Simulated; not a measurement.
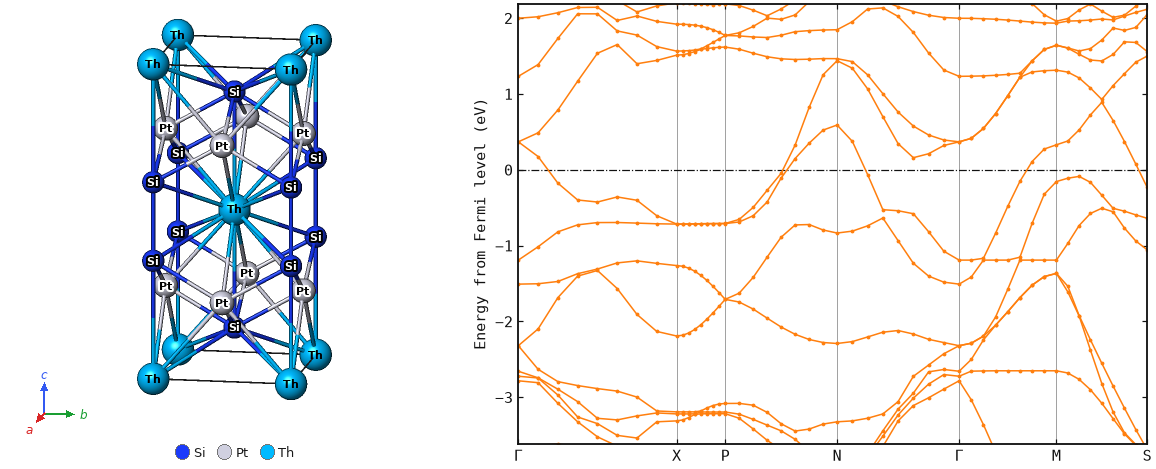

Figure made from data computed with an electronic-structure code.

Band structure, beside the structure. Energies are counted from the Fermi level. The path runs straight from each named point to the next.

Input of the run:

```
crystal:
  lattice:
    - [0.0, 4.228863, 0.0]
    - [4.228863, 0.0, 0.0]
    - [2.114432, 2.114432, -4.862035]
  atoms:
    - { symbol: Si, position: [0.375, 0.375, 0.25] }
    - { symbol: Si, position: [0.625, 0.625, 0.75] }
    - { symbol: Pt, position: [0.75, 0.25, 0.5] }
    - { symbol: Pt, position: [0.25, 0.75, 0.5] }
    - { symbol: Th, position: [0.0, 0.0, 0.0] }
  symmetry: { tolerance: 0.0003 }
kpoints:
  mp_grid: { grid: [9, 9, 7], shift: [0, 0, 0] }
  band_path:
    path:
      - [0.0, 0.0, 0.0]
      - [0.5, 0.5, 0.5]
      - [0.5, 0.5, 0.25]
      - [0.0, 0.5, 0.0]
      - [0.0, 0.0, 0.0]
      - [0.0, 0.0, -0.5]
      - [0.0, 0.40543703, -0.29728148]
    npoints: 8
magnetization:
  spin_polarized: false
scf:
  occupations: { method: fermi_dirac }
  lower_state_search: "off"
  max_iter: 200
hamiltonian:
  pseudopotentials: { kind: paw }
  xc: pbe
basis:
  ecutwfc: 420
  fft_grid_basis: typed
output:
  forces: true
  stress: true
  eigenvalues: true
  bader: true
  populations: true
  elf: true
  write_potential: true
  volumetric_format: npy
  dos:
    e_range: [-12, 8]
    de: 0.05
    projected: { site_lists: { Pt: [Pt], Si: [Si], Th: [Th] } }
checkpoint:
  read: saved_state
```

Is there a gap at the Fermi level?

Answer. A metal: 2 bands cross the Fermi level along this path.

Which levels at S lie nearest to the Fermi level?

Answer. At S the nearest levels lie 0.23 eV below and 1.50 eV above the Fermi level.

The atoms aren't at rest in this cell (largest force 1.1 eV/Å), so the relaxed material can differ. The cell is at 10 GPa in this functional. Spin-orbit coupling is left out, which matters for Th and Pt.

Timing: the run behind this (5 atoms in its input) took 2.5 min on one thread (processor not recorded). The program was a development build.
